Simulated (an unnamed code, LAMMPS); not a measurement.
# Settings and their price: glassy 63SiO2-22Al2O3-15ZnO (mol %) (89 atoms)

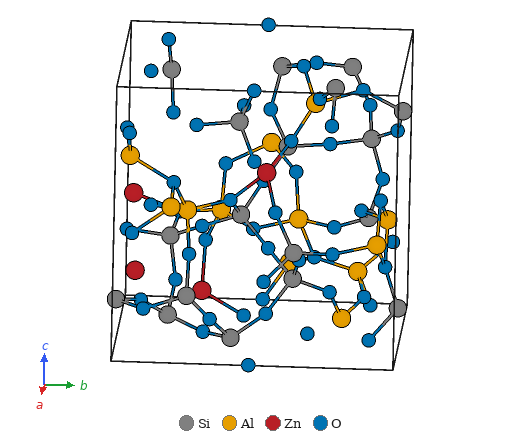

The cell (silicon grey, aluminium orange, zinc red, oxygen blue). Bonds to atoms that aren't drawn are left out. Some periodic images of atoms are drawn too.

Density of this cell: 2.93 g/cm³. The cell holds 89 atoms: 17 Si, 12 Al, 4 Zn and 56 O. Cell: a = 10.358 Å, b = 10.358 Å, c = 10.358 Å, α = 90.0°, β = 90.0°, γ = 90.0°. 89 atoms (17 Si, 12 Al, 4 Zn, 56 O) placed at random at 2.7 g/cm³, melted at 4000 K for 10 ps at fixed volume with the Morse and Coulomb pair potential with partial charges (Pedone, Malavasi, Menziani, Cormack and Segre, J. Phys. Chem. B 110, 11780 (2006)). Quenched from 4000 K to 300 K at 20 K/ps and fixed volume, held 10 ps at zero pressure, then minimised at fixed cell.

Geometry: as built.

Reference run: Kohn-Sham DFT, PBE, PAW (set soft_2), plane waves (unnamed code), cutoff 420 eV, Γ point, fermi-dirac smearing of 0.025 eV.

* r.m.s. force component: 0.7704 eV/Å
* pressure: 7.719 GPa
* gap (highest filled to lowest empty level): 2.591 eV
* SCF cycles: 10
* time: 17 s on 4 threads of Arm Neoverse V1, shared host

Q: Estimate how much each variant changes the results, and its time and memory.
- functional HSE06
- functional r2SCAN (500 eV)
- functional LDA
- functional PBE0
- functional PBEsol
- functional B3LYP

Each row is set against the plane-wave reference (Kohn-Sham DFT, PBE, PAW (set soft_2), plane waves; r.m.s. force component 0.770 eV/Å). Times are for 4 threads of Arm Neoverse V1, shared host. The reference's time includes grids, which some other runs skip.

| run | Δ force, r.m.s. (meV/Å) | share of r.m.s. force (%) | Δ pressure (GPa) | Δ gap (eV) | cycles | time | host memory (GiB) |
| --- | --- | --- | --- | --- | --- | --- | --- |
| reference | - | - | - | - | 10 | 17 s | 1.4 |
| functional HSE06 | 140 | 18.2 | -5.04 | 1.76 | 18 | 3.9 min | 3.2 |
| functional r2SCAN (500 eV) | 107 | 13.9 | -5.13 | 0.541 | 11 | 51 s | 3.0 |
| functional LDA | 143 | 18.5 | -8.03 | -0.124 | 11 | 18 s | 1.3 |
| functional PBE0 | 141 | 18.3 | -5.17 | 2.53 | 18 | 4.1 min | 3.2 |
| functional PBEsol | 52.4 | 6.80 | -3.35 | -0.0319 | 10 | 17 s | 1.4 |
| functional B3LYP | 136 | 17.7 | -3.09 | 1.97 | 16 | 3.8 min | 3.2 |

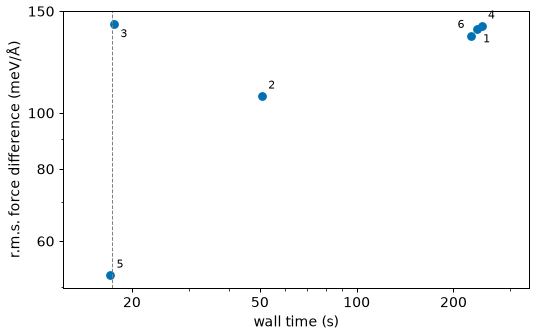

Force difference from the reference against wall time; the dashed line marks the reference's time. Points: 1 functional HSE06; 2 functional r2SCAN (500 eV); 3 functional LDA; 4 functional PBE0; 5 functional PBEsol; 6 functional B3LYP.

Among the changes of functional, dispersion, potentials or spin set against this reference, functional LDA moves the forces most, by 143 meV/Å r.m.s. (19 %). The gap changes by +1.76 eV with HSE06. 

[Hosts, paths, dates, database ids (printed as entryN), source tags and the programs' standing remarks are cut or masked in the printed files.]
